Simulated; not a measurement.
AlRh$_{3}$

Input file:

```
crystal:
  lattice:
    - [-1.9101734759, 1.9101734759, 3.7178762687]
    - [1.9101734759, -1.9101734759, 3.7178762687]
    - [1.9101734759, 1.9101734759, -3.7178762687]
  atoms:
    - { symbol: Al, position: [0.0, 0.0, 0.0] }
    - { symbol: Rh, position: [0.75, 0.25, 0.5] }
    - { symbol: Rh, position: [0.25, 0.75, 0.5] }
    - { symbol: Rh, position: [0.5, 0.5, 0.0] }
basis:
  ecutwfc: 420
kpoints:
  mp_grid: { grid: [14, 14, 14] }
hamiltonian:
  xc: pbe
scf:
  occupations: { method: gaussian, width: 0.1 }
output:
  forces: true
  stress: true
  eigenvalues: true
  write_density: true
  write_potential: true
  elf: true
  volumetric_format: npy
relax:
  adjacent_minimum: "off"
  f_tol: 0.01
  max_steps: 30
  cell: { stress_tol: 0.1, fix: [volume] }
```

Launched as:

```sh
dft run input.yaml --threads 1 --pin off --max-ram 2560MiB --backend cpu --events-out ev --progress --plain --runs-dir out
```

Below, planes, directions and counts refer to the conventional cell (a = 3.82 Å, b = 3.82 Å, c = 7.44 Å, α = 90.00°, β = 90.00°, γ = 90.00°).

The fields are those of the run's last geometry, not of the input's.

Space group I4/mmm; a generated structure, not necessarily the stable one; changed on purpose from its base cell (volume × 0.97, shape and atoms relaxed); computed pressure about 7 GPa in this cell; computed without spin polarisation.

Level of theory: DFT PBE, scalar-relativistic, plane waves, PAW.

What will maps of the valence pseudo-density and electron localisation function show?

Al–Rh (2.67 Å): ρ at the midpoint is about 0.3 e/Å³; the ELF is about 0.35 at the midpoint (no localised pair shows between them).
Rh–Rh (2.67 Å): the density is about 0.39 e/Å³ at the midpoint; the ELF is about 0.30 at the midpoint: no localised pair shows between them.

Metal or insulator at this level of theory?

It is gapless in this calculation (a metal or semimetal).

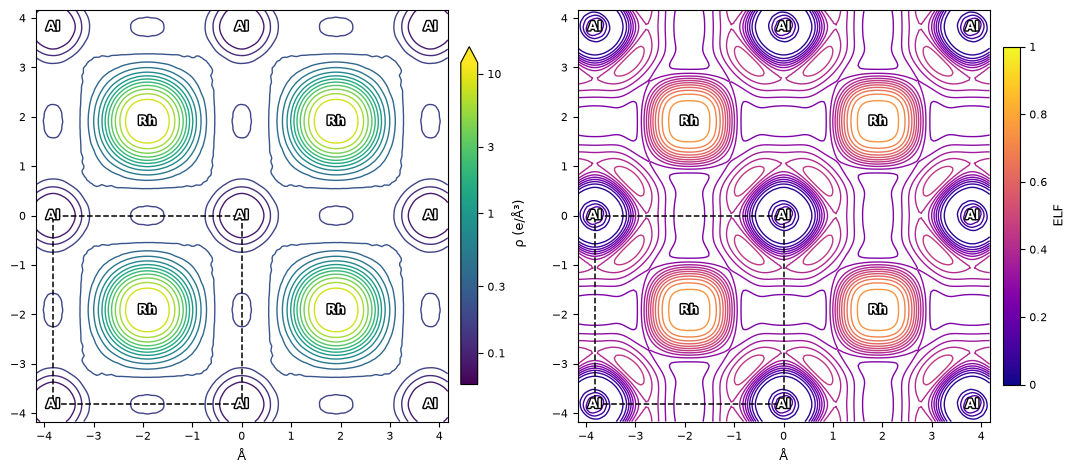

Computed valence pseudo-density and electron localisation function on the (001) plane of the conventional cell, in this order. 

The density is the valence pseudo-density of a PAW calculation; it isn't the true density close to the nuclei.

Timing: the PBE fixed-volume relaxation behind this (4 atoms in its input) took 54 s of wall time on one thread of Arm Neoverse V1, with a peak memory of 0.58 GiB. The host was shared, and the program was a development build.
